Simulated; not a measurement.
# Magnetic order in a calculation of GdSi₂

GdSi₂, hexagonal, space group P6/mmm (No. 191). Collinear spins, LDA+U. Red arrows stand for moments up, blue ones for moments down; the arrows' direction in space is only a way to draw them. Other atoms are drawn small. Thin lines mark a cell that repeats in the calculation.

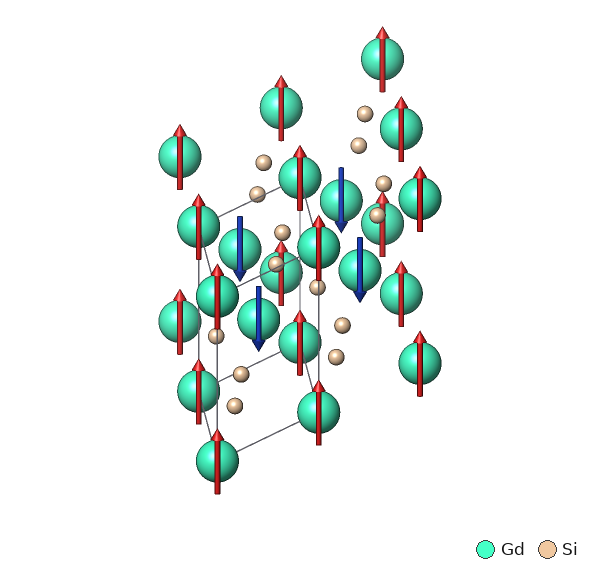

The Gd atoms carry 7.09 μB each, as the program attributes them to the atoms. Counted once each, as many moments point up as down, so the order is antiferromagnetic; the picture shows some atoms more than once. Seen from any one Gd atom, of the 8 Gd at 4.06 Å, 2 are parallel and 6 antiparallel; of the 12 Gd at 5.75 Å, 8 are parallel and 4 antiparallel. Whether this order is the lowest in energy takes runs of other orders to tell.

Cost of the run (SCF, LDA+U, spin-polarised, GdSi2, 6 atoms, k-mesh 11×11×11, cutoff 420 eV): 22 s of wall time on 4 threads of Arm Neoverse V2, shared host.
